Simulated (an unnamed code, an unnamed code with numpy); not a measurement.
# AgCl: photoexcited carriers and the lattice, part 2 of 2

Aim: how do the phonons, stress and gap of AgCl respond when electrons are lifted over the gap?

unnamed code; DFT PBEsol, scalar-relativistic, plane waves, PAW.

So far, gap on the ground-state mesh (eV): step 2 (run at the given cell) 0.624.

The database entry behind the starting cell lists a pressure of 8.6 GPa, so it need not match the best structure at ambient conditions.

## 3. Ground state, excited electrons 0 e/cell

A single point: the atoms stay put, and the electrons are solved self-consistently.

input.yaml

```yaml
crystal:
  lattice:
    - [3.53, 0.0, 0.0]
    - [0.0, 4.011, 0.0]
    - [-0.972551, 0.0, 5.152009]
  atoms:
    - { symbol: Ag, position: [0.1393215045, 0.25, 0.2001595323] }
    - { symbol: Ag, position: [0.8606784955, 0.75, 0.7998404677] }
    - { symbol: Cl, position: [0.3267147792, 0.25, 0.7261836195] }
    - { symbol: Cl, position: [0.6732852208, 0.75, 0.2738163805] }
kpoints:
  mp_grid: { grid: [10, 8, 8] }
hamiltonian:
  xc: pbesol
scf:
  occupations: { method: fermi_dirac, width: 0.05 }
  n_extra_bands: 10
output:
  forces: true
  stress: true
  eigenvalues: true
  populations: true
```

Run with:

```
$ dft run input.yaml --threads 4 --pin off --max-ram 8192MiB --backend cpu --events-out ev --progress --plain --runs-dir out
```

Numbers of over 12 decimals in the logs are rounded to 6 here.

The log of the run:

```text
[...]
Crystal: 4 atoms, lattice volume = 72.946 Å³
Basis set: ecut = 420 eV, 1421 PW (Γ), exchange–correlation on 48×54×72 points (8 copies of the dense FFT grid, shifted against one another)
Bands: 36, of which v1, the nominal top of the filled ones, is band 26 counted from 1 (25 counted from 0)
Symmetry: 4 space group operations
[...]
k-points: 210 of 640
[...]
SCF iter   1: F=—  HF=-17167.526389 eV  |F-HF|=—  |Δ(HF+E_count)|=         —  Δρ=8.51e-3  dr2=5.34e-2  ethr=1.77e-3  ⟨swp⟩=6.0  Hψ=30636  notcnv=0  defer=61
[...]
SCF iter   6: F=-17167.509963 eV  HF=-17167.509963 eV  |F-HF|=2.24e-8  |Δ(HF+E_count)|=   1.24e-6  Δρ=8.43e-6  dr2=5.38e-8  ethr=1.92e-10  ⟨swp⟩=8.6  Hψ=34273  notcnv=0
SCF 1 converged in 6 iterations: F = -17167.509963 eV  dr2 = 5.38e-8
[...]
SCF converged after 6 iterations
Free energy (F): -17167.509963 eV
[...]
Internal energy: -17167.509951 eV  (E = F + TS)
E sigma→0 (E₀):  -17167.509957 eV
Entropy (-TS):   -0.000012 eV (-0.003 meV/atom)
Fermi energy:    10.895072 eV
[...]
--- Forces (eV/Å), atoms counted from 1 ---
  atom   1  Ag     0.00006460     0.00000000     0.00003917
  atom   2  Ag    -0.00006460    -0.00000000    -0.00003917
  atom   3  Cl     0.00001133    -0.00000000    -0.00095095
  atom   4  Cl    -0.00001133     0.00000000     0.00095095
  max |Σ_I F_I| component: 1.08e-19 eV/Å
--- Stress (GPa, compression-positive) ---
        4.833225       0.000000      -0.256776
        0.000000       3.630579      -0.000000
       -0.256776      -0.000000       4.139786
  P = ⅓ Tr σ = 4.2012 GPa (42.012 kbar)
--- Band table (eV; the first three rows and the last of 210) ---
  k-point 0: bands = [... 22 lower, 8.5221, 8.7818, 8.8706, 8.8810, 11.1607, 13.2167, 18.3085, 19.3398, ... 6 higher]
  k-point 1: bands = [... 22 lower, 8.5195, 8.8012, 8.9166, 9.0371, 11.4722, 13.3614, 18.3088, 19.1524, ... 6 higher]
  k-point 2: bands = [... 22 lower, 8.4398, 8.7254, 9.0240, 9.1840, 12.2734, 13.7521, 18.1785, 18.7066, ... 6 higher]
  k-point 209: bands = [... 22 lower, 8.5760, 8.5760, 9.1830, 9.1830, 14.2618, 14.2618, 18.2129, 18.2129, ... 6 higher]
--- Löwdin populations: 4 sites ---
  site symbol       q [e]
     0     Ag     18.4375
     1     Ag     18.4375
     2     Cl      7.4477
     3     Cl      7.4477
  spilling = 0.004412 (of n_electrons = 52.000000)
```

The job ended after 5.3 s (4 threads of Arm Neoverse V2, shared host; peak memory 0.61 GiB; 21 s of CPU time).

The column dr2 measures how far the density is from self-consistency, as an energy; F and HF (Harris–Foulkes) agree once it is small.

This step gave:

* free energy: -17167.5100 eV

At this level the gap is 0.62 eV on the k-mesh of the self-consistent run, which can miss the band edges.

## 4. Phonons, excited electrons 0 e/cell

Small displacements give forces, and their differences give the force constants; the supercell sets the range that they can have.

Changes to input.yaml since step 3:

```diff
@@ -18,5 +18,5 @@
 output:
-  forces: true
-  stress: true
   eigenvalues: true
-  populations: true
+phonons:
+  method: fd
+  supercell: [1, 1, 1]
```

The log of the run:

```text
[...]
Crystal: 4 atoms, lattice volume = 72.946 Å³
Basis set: ecut = 420 eV, 1421 PW (Γ), exchange–correlation on 48×54×72 points (8 copies of the dense FFT grid, shifted against one another)
Bands: 36, of which v1, the nominal top of the filled ones, is band 26 counted from 1 (25 counted from 0)
Symmetry: 4 space group operations
k-points: 210 of 640
[...]
SCF iter   1: F=—  HF=-17167.526389 eV  |F-HF|=—  |Δ(HF+E_count)|=         —  Δρ=8.51e-3  dr2=5.34e-2  ethr=1.77e-3  ⟨swp⟩=6.0  Hψ=30636  notcnv=0  defer=61
[...]
SCF iter   9: F=-17167.509963 eV  HF=-17167.509963 eV  |F-HF|=0.00e0  |Δ(HF+E_count)|=  6.55e-11  Δρ=8.29e-8  dr2=4.42e-12  ethr=1.00e-12  ⟨swp⟩=8.6  Hψ=30813  notcnv=0
SCF 1 converged in 9 iterations: F = -17167.509963 eV  dr2 = 4.42e-12
[...]
Symmetry: 2 space group operations
k-points: 210 of 640 (time reversal used)
[...]
SCF iter   7: F=-17167.509958 eV  HF=-17167.509958 eV  |F-HF|=3.64e-12  |Δ(HF+E_count)|=  3.27e-11  Δρ=7.81e-8  dr2=4.44e-12  ethr=1.00e-12  ⟨swp⟩=4.0  Hψ=29784  notcnv=0
SCF 2 converged in 7 iterations: F = -17167.509958 eV  dr2 = 4.44e-12
[...]
SCF iter   4: F=-17167.509958 eV  HF=-17167.509958 eV  |F-HF|=1.09e-11  |Δ(HF+E_count)|=  1.09e-11  Δρ=1.46e-7  dr2=5.79e-12  ethr=1.00e-12  ⟨swp⟩=5.0  Hψ=26891  notcnv=0
SCF 3 converged in 4 iterations: F = -17167.509958 eV  dr2 = 5.79e-12
[...]
Symmetry: 1 space group operations
k-points: 324 of 640 (time reversal used)
[...]
SCF iter   8: F=-17167.509954 eV  HF=-17167.509954 eV  |F-HF|=0.00e0  |Δ(HF+E_count)|=    0.00e0  Δρ=4.92e-8  dr2=1.44e-12  ethr=1.00e-12  ⟨swp⟩=5.0  Hψ=41790  notcnv=0
SCF 4 converged in 8 iterations: F = -17167.509954 eV  dr2 = 1.44e-12
[...]
SCF iter   4: F=-17167.509955 eV  HF=-17167.509955 eV  |F-HF|=3.64e-12  |Δ(HF+E_count)|=  3.64e-12  Δρ=1.52e-7  dr2=6.21e-12  ethr=1.00e-12  ⟨swp⟩=5.0  Hψ=42011  notcnv=0
SCF 5 converged in 4 iterations: F = -17167.509955 eV  dr2 = 6.21e-12
[...]
SCF iter   7: F=-17167.509956 eV  HF=-17167.509956 eV  |F-HF|=0.00e0  |Δ(HF+E_count)|=  3.64e-12  Δρ=2.52e-8  dr2=6.15e-13  ethr=1.00e-12  ⟨swp⟩=5.0  Hψ=26294  notcnv=0
SCF 6 converged in 7 iterations: F = -17167.509956 eV  dr2 = 6.15e-13
[...]
SCF iter   4: F=-17167.509956 eV  HF=-17167.509956 eV  |F-HF|=3.64e-12  |Δ(HF+E_count)|=  1.82e-11  Δρ=7.42e-8  dr2=2.18e-12  ethr=1.00e-12  ⟨swp⟩=5.0  Hψ=26440  notcnv=0
SCF 7 converged in 4 iterations: F = -17167.509956 eV  dr2 = 2.18e-12
[...]
SCF iter   7: F=-17167.509950 eV  HF=-17167.509950 eV  |F-HF|=3.64e-12  |Δ(HF+E_count)|=  1.09e-11  Δρ=4.53e-8  dr2=1.55e-12  ethr=1.00e-12  ⟨swp⟩=5.0  Hψ=40848  notcnv=0
SCF 8 converged in 7 iterations: F = -17167.509950 eV  dr2 = 1.55e-12
[...]
SCF iter   4: F=-17167.509954 eV  HF=-17167.509954 eV  |F-HF|=7.28e-12  |Δ(HF+E_count)|=  1.09e-11  Δρ=8.65e-8  dr2=2.35e-12  ethr=1.00e-12  ⟨swp⟩=5.0  Hψ=40415  notcnv=0
SCF 9 converged in 4 iterations: F = -17167.509954 eV  dr2 = 2.35e-12
SCF converged after 9 iterations
Free energy (F): -17167.509963 eV
[...]
Internal energy: -17167.509951 eV  (E = F + TS)
E sigma→0 (E₀):  -17167.509957 eV
Entropy (-TS):   -0.000012 eV (-0.003 meV/atom)
Fermi energy:    10.895014 eV
[...]
--- Forces (eV/Å), atoms counted from 1 ---
  atom   1  Ag     0.00005582     0.00000000    -0.00004253
  atom   2  Ag    -0.00005582    -0.00000000     0.00004253
  atom   3  Cl     0.00001877    -0.00000000    -0.00096315
  atom   4  Cl    -0.00001877     0.00000000     0.00096315
  max |Σ_I F_I| component: 1.08e-19 eV/Å
--- Band table (eV; the first three rows and the last of 210) ---
  k-point 0: bands = [... 22 lower, 8.5220, 8.7818, 8.8705, 8.8810, 11.1607, 13.2167, 18.3084, 19.3398, ... 6 higher]
  k-point 1: bands = [... 22 lower, 8.5194, 8.8011, 8.9165, 9.0371, 11.4722, 13.3614, 18.3087, 19.1523, ... 6 higher]
  k-point 2: bands = [... 22 lower, 8.4398, 8.7253, 9.0239, 9.1839, 12.2734, 13.7521, 18.1784, 18.7066, ... 6 higher]
  k-point 209: bands = [... 22 lower, 8.5759, 8.5759, 9.1830, 9.1830, 14.2617, 14.2617, 18.2129, 18.2129, ... 6 higher]
--- Phonons: 8 displaced members + reference (amplitude 0.0025 Å, Σ member SCF iterations 45) ---
  symmetry images taken by strict's conditions (phonons.symmetry_images: auto; settled by no image being taken that strict refuses)
  ASR residual: 6.186e-4 → 0.000e0 eV/Å²; symmetrization residual: 4.975e-5 eV/Å²
  largest component of a force at the reference: 9.6e-4 eV/Å
  ASR residual per site (eV/Å²): 6.19e-4 6.19e-4 3.97e-5 3.97e-5
  Γ frequencies (cm⁻¹): 0.00 0.00 0.00 45.62 63.66 75.60 102.71 144.70 151.27 154.05 206.68 226.04
  density of states and harmonic sums: on the 18×15×12 q-mesh, interpolated from the force constants of a 1×1×1 supercell (no non-analytic term)
  largest difference from the sums on the solved wave vectors: F 5.91e-1 eV, S 8.05e-4 and C_V 2.14e-4 eV/K
  zero-point energy: 0.079615 eV/cell   skipped modes (ω ≤ 0): 538, of them read as no rigid motion or as one in doubt: 535 (5.157e-1 modes/cell left out, lowest -51.44 cm⁻¹)   left out of the sums: 4.31e-2 of the cell's modes: C_V's classical limit lies that fraction below 3 k_B per atom; for a crystal, a wire or a layer, F and S can be off by more, and a phonons.interpolated_qmesh denser along its periods is the remedy for the sampling
```

Run time: 70 s. Hardware: 4 threads; peak memory 1 GiB; 4.6 min of CPU time.

Numbers from this step:

```
point group : 2/m
```

## 5. Self-consistent run, excited carriers

Changes to input.yaml since step 4:

```diff
@@ -15,8 +15,8 @@
 scf:
-  occupations: { method: fermi_dirac, width: 0.05 }
+  occupations: { method: fermi_dirac, width: 0.05, conduction_electrons: 0.04 }
   n_extra_bands: 10
 output:
+  forces: true
+  stress: true
   eigenvalues: true
-phonons:
-  method: fd
-  supercell: [1, 1, 1]
+  populations: true
```

The log of the run:

```text
[...]
Crystal: 4 atoms, lattice volume = 72.946 Å³
Basis set: ecut = 420 eV, 1421 PW (Γ), exchange–correlation on 48×54×72 points (8 copies of the dense FFT grid, shifted against one another)
Bands: 37, of which v1, the nominal top of the filled ones, is band 26 counted from 1 (25 counted from 0)
Symmetry: 4 space group operations
[...]
k-points: 210 of 640
[...]
k-point 2: bands = [... 22 lower, 8.4287, 8.7143, 9.0078, 9.1722, 12.2685, 13.7460, 18.1716, 18.7018, ... 7 higher]
  k-point 209: bands = [... 22 lower, 8.5587, 8.5587, 9.1703, 9.1703, 14.2549, 14.2549, 18.2085, 18.2085, ... 7 higher]
--- Löwdin populations: 4 sites ---
  site symbol       q [e]
     0     Ag     18.4409
     1     Ag     18.4409
     2     Cl      7.4446
     3     Cl      7.4446
  spilling = 0.004401 (of n_electrons = 52.000000)
[key lines of the parts left out:]
SCF converged after 9 iterations
Free energy (F): -17167.464451 eV
Fermi energy:    11.188928 (holes 10.449050, electrons 11.928806) eV
P = ⅓ Tr σ = 4.3112 GPa (43.112 kbar)
```

Elapsed: 6.5 s, on 4 threads; peak memory 0.59 GiB; 25 s of CPU time.

## 6. Phonons, excited electrons 0.04 e/cell

Changes to input.yaml since step 5:

```diff
@@ -18,5 +18,5 @@
 output:
-  forces: true
-  stress: true
   eigenvalues: true
-  populations: true
+phonons:
+  method: fd
+  supercell: [1, 1, 1]
```

The log of the run:

```text
[...]
Crystal: 4 atoms, lattice volume = 72.946 Å³
Basis set: ecut = 420 eV, 1421 PW (Γ), exchange–correlation on 48×54×72 points (8 copies of the dense FFT grid, shifted against one another)
Bands: 37, of which v1, the nominal top of the filled ones, is band 26 counted from 1 (25 counted from 0)
Symmetry: 4 space group operations
k-points: 210 of 640
[...]
k-point 2: bands = [... 22 lower, 8.4287, 8.7143, 9.0078, 9.1722, 12.2685, 13.7460, 18.1716, 18.7018, ... 7 higher]
  k-point 209: bands = [... 22 lower, 8.5587, 8.5587, 9.1703, 9.1703, 14.2549, 14.2549, 18.2084, 18.2084, ... 7 higher]
[...]
ASR residual: 3.948e-4 → 0.000e0 eV/Å²; symmetrization residual: 1.385e-4 eV/Å²
  largest component of a force at the reference: 2.3e-2 eV/Å
  ASR residual per site (eV/Å²): 3.95e-4 3.95e-4 5.78e-5 5.78e-5
[...]
[key lines of the parts left out:]
SCF converged after 11 iterations
Free energy (F): -17167.464451 eV
Fermi energy:    11.188917 (holes 10.449042, electrons 11.928792) eV
```

The job ended after 77 s (4 threads; peak memory 0.94 GiB).

## 7. Self-consistent run, excited carriers

input.yaml, the sections that differ from step 6:

```yaml
scf:
  occupations: { method: fermi_dirac, width: 0.05, conduction_electrons: 0.16 }
  n_extra_bands: 10
output:
  forces: true
  stress: true
  eigenvalues: true
  populations: true
# crystal, kpoints, hamiltonian: as in step 6
# phonons: removed
```

The log of the run:

```text
[...]
Crystal: 4 atoms, lattice volume = 72.946 Å³
Basis set: ecut = 420 eV, 1421 PW (Γ), exchange–correlation on 48×54×72 points (8 copies of the dense FFT grid, shifted against one another)
Bands: 37, of which v1, the nominal top of the filled ones, is band 26 counted from 1 (25 counted from 0)
Symmetry: 4 space group operations
[...]
k-points: 210 of 640
[...]
k-point 2: bands = [... 22 lower, 8.3966, 8.6833, 8.9635, 9.1374, 12.2562, 13.7292, 18.1540, 18.6886, ... 7 higher]
  k-point 209: bands = [... 22 lower, 8.5099, 8.5099, 9.1345, 9.1345, 14.2368, 14.2368, 18.1958, 18.1958, ... 7 higher]
--- Löwdin populations: 4 sites ---
  site symbol       q [e]
     0     Ag     18.4503
     1     Ag     18.4503
     2     Cl      7.4357
     3     Cl      7.4357
  spilling = 0.004386 (of n_electrons = 52.000000)
[key lines of the parts left out:]
SCF converged after 9 iterations
Free energy (F): -17167.215869 eV
Fermi energy:    11.556280 (holes 10.287040, electrons 12.825521) eV
P = ⅓ Tr σ = 4.8190 GPa (48.190 kbar)
```

It took 6.5 s on 4 threads; peak memory 0.61 GiB; 25 s of CPU time.

## 8. Phonons, excited electrons 0.16 e/cell

Changes to input.yaml since step 7:

```diff
@@ -18,5 +18,5 @@
 output:
-  forces: true
-  stress: true
   eigenvalues: true
-  populations: true
+phonons:
+  method: fd
+  supercell: [1, 1, 1]
```

The log of the run:

```text
[...]
Crystal: 4 atoms, lattice volume = 72.946 Å³
Basis set: ecut = 420 eV, 1421 PW (Γ), exchange–correlation on 48×54×72 points (8 copies of the dense FFT grid, shifted against one another)
Bands: 37, of which v1, the nominal top of the filled ones, is band 26 counted from 1 (25 counted from 0)
Symmetry: 4 space group operations
k-points: 210 of 640
[...]
k-point 2: bands = [... 22 lower, 8.3965, 8.6833, 8.9635, 9.1374, 12.2562, 13.7292, 18.1539, 18.6886, ... 7 higher]
  k-point 209: bands = [... 22 lower, 8.5100, 8.5100, 9.1344, 9.1344, 14.2368, 14.2368, 18.1958, 18.1958, ... 7 higher]
[...]
ASR residual: 3.290e-4 → 0.000e0 eV/Å²; symmetrization residual: 9.705e-5 eV/Å²
  largest component of a force at the reference: 7.4e-2 eV/Å
  ASR residual per site (eV/Å²): 3.29e-4 3.29e-4 1.17e-4 1.17e-4
[...]
[key lines of the parts left out:]
SCF converged after 12 iterations
Free energy (F): -17167.215869 eV
Fermi energy:    11.556263 (holes 10.287025, electrons 12.825502) eV
```

Wall time 77 s (4 threads); peak memory 0.95 GiB; 5.1 min of CPU time.

## 9. Self-consistent run, excited carriers

input.yaml, the sections that differ from step 8:

```yaml
scf:
  occupations: { method: fermi_dirac, width: 0.05, conduction_electrons: 0.4 }
  n_extra_bands: 10
output:
  forces: true
  stress: true
  eigenvalues: true
  populations: true
# crystal, kpoints, hamiltonian: as in step 8
# phonons: removed
```

The log of the run:

```text
[...]
Crystal: 4 atoms, lattice volume = 72.946 Å³
Basis set: ecut = 420 eV, 1421 PW (Γ), exchange–correlation on 48×54×72 points (8 copies of the dense FFT grid, shifted against one another)
Bands: 37, of which v1, the nominal top of the filled ones, is band 26 counted from 1 (25 counted from 0)
Symmetry: 4 space group operations
[...]
k-points: 210 of 640
[...]
k-point 2: bands = [... 22 lower, 8.3349, 8.6236, 8.8875, 9.0703, 12.2308, 13.6994, 18.1231, 18.6619, ... 7 higher]
  k-point 209: bands = [... 22 lower, 8.4268, 8.4268, 9.0673, 9.0673, 14.2037, 14.2037, 18.1713, 18.1713, ... 7 higher]
--- Löwdin populations: 4 sites ---
  site symbol       q [e]
     0     Ag     18.4754
     1     Ag     18.4754
     2     Cl      7.4089
     3     Cl      7.4089
  spilling = 0.004450 (of n_electrons = 52.000000)
[key lines of the parts left out:]
SCF converged after 9 iterations
Free energy (F): -17166.509159 eV
Fermi energy:    11.719632 (holes 10.107401, electrons 13.331863) eV
P = ⅓ Tr σ = 5.7604 GPa (57.604 kbar)
```

Run time: 6.6 s. Hardware: 4 threads; peak memory 0.61 GiB; 26 s of CPU time.

Forces of up to 0.15 eV/Å remain, so this geometry is not at rest at this level.

## 10. Phonons, excited electrons 0.4 e/cell

Changes to input.yaml since step 9:

```diff
@@ -18,5 +18,5 @@
 output:
-  forces: true
-  stress: true
   eigenvalues: true
-  populations: true
+phonons:
+  method: fd
+  supercell: [1, 1, 1]
```

The log of the run:

```text
[...]
Crystal: 4 atoms, lattice volume = 72.946 Å³
Basis set: ecut = 420 eV, 1421 PW (Γ), exchange–correlation on 48×54×72 points (8 copies of the dense FFT grid, shifted against one another)
Bands: 37, of which v1, the nominal top of the filled ones, is band 26 counted from 1 (25 counted from 0)
Symmetry: 4 space group operations
k-points: 210 of 640
[...]
k-point 2: bands = [... 22 lower, 8.3349, 8.6236, 8.8875, 9.0703, 12.2308, 13.6994, 18.1231, 18.6619, ... 7 higher]
  k-point 209: bands = [... 22 lower, 8.4268, 8.4268, 9.0673, 9.0673, 14.2037, 14.2037, 18.1712, 18.1712, ... 7 higher]
[...]
ASR residual: 3.702e-4 → 0.000e0 eV/Å²; symmetrization residual: 1.078e-4 eV/Å²
  largest component of a force at the reference: 1.5e-1 eV/Å
  ASR residual per site (eV/Å²): 3.70e-4 3.70e-4 5.53e-5 5.53e-5
[...]
[key lines of the parts left out:]
SCF converged after 12 iterations
Free energy (F): -17166.509159 eV
Fermi energy:    11.719619 (holes 10.107387, electrons 13.331851) eV
```

It took 79 s on 4 threads; peak memory 0.93 GiB.

## 11. The series

This step: DFT PBEsol, scalar-relativistic, plane waves, PAW (unnamed code with numpy post-processing).

At the cell of the ground state; adiabatic phonons, no LO-TO term. Series, by row:

| x electrons a cell held in the conduction bands (e/cell) | carriers (cm^-3) | pressure change (GPa) | gap between the band sets (eV) | Fermi level - valence top (eV) | largest force component (eV/Å) | highest Γ mode (cm⁻¹) | lowest optical Γ mode (cm⁻¹) | lowest mode off Γ (cm⁻¹) |
| --- | --- | --- | --- | --- | --- | --- | --- | --- |
| 0 | 0 | -0.001 | 0.6241 | - | 0.001 | 226 | 45.6 | - |
| 0.04 | 5.48e20 | 0.11 | 0.6388 | - | 0.0229 | 225.2 | 43.6 | - |
| 0.16 | 2.19e21 | 0.617 | 0.6743 | - | 0.0735 | 219.9 | 37.5 | - |
| 0.4 | 5.48e21 | 1.559 | 0.733 | - | 0.1513 | 194.9 | 21.7 | - |

Frequency against x electrons a cell held in the conduction bands:

| x electrons a cell held in the conduction bands (e/cell) | highest Γ mode (cm⁻¹) | lowest optical Γ mode (cm⁻¹) |
| --- | --- | --- |
| 0.000 | 226 | 45.6 |
| 0.040 | 225 | 43.6 |
| 0.160 | 220 | 37.5 |
| 0.400 | 195 | 21.7 |

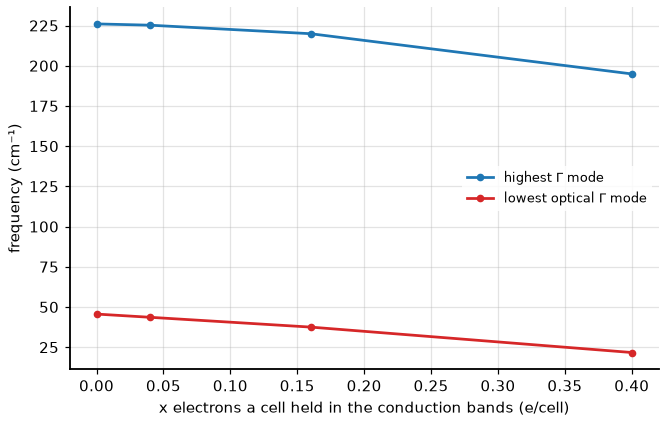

Frequency against x electrons a cell held in the conduction bands.

## 12. Summary of results

```
x electrons a cell held in the conduction bands (e/cell), first and last : 0 and 0.4
carriers (cm^-3), first and last                                         : 0 and 5.48e21
pressure change (GPa), first and last                                    : -0.001 and 1.559
gap between the band sets (eV), first and last                           : 0.6241 and 0.733
largest force component (eV/Å), first and last                           : 0.001 and 0.1513
highest Γ mode (cm⁻¹), first and last                                    : 226 and 194.9
lowest optical Γ mode (cm⁻¹), first and last                             : 45.6 and 21.7
```

What this shows: With 0.4 excited electrons a cell the highest zone-centre frequency falls by 13.8 %. The highest zone-centre frequency goes from 226 to 195 cm⁻¹ at the last point. At the last point the carriers raise the mean pressure on the clamped cell by 1.6 GPa. Frequencies are ranked by size, not followed by pattern, so where modes cross a single mode can soften far more than these figures show. In the members of the series only the zone centre was solved for the phonons. The ions stay at their ground-state places. The gap column is the Kohn–Sham value and leaves out the change in screened exchange among the carriers. Electrons and holes keep separate Fermi levels, as after a light pulse and before recombination. Spin–orbit coupling is left out, which can shift and split bands of the heavier elements.

[Launcher and loader lines and one remark on files are left out of these logs.]

[Logs are printed without paths, hosts, clocks, repeated set-up lines and the standing remarks that a program may print on its own settings, such as how far it seeks lower states.]

[Hosts, paths, dates, database ids (printed as entryN), source tags and the programs' standing remarks are cut or masked in the printed files.]
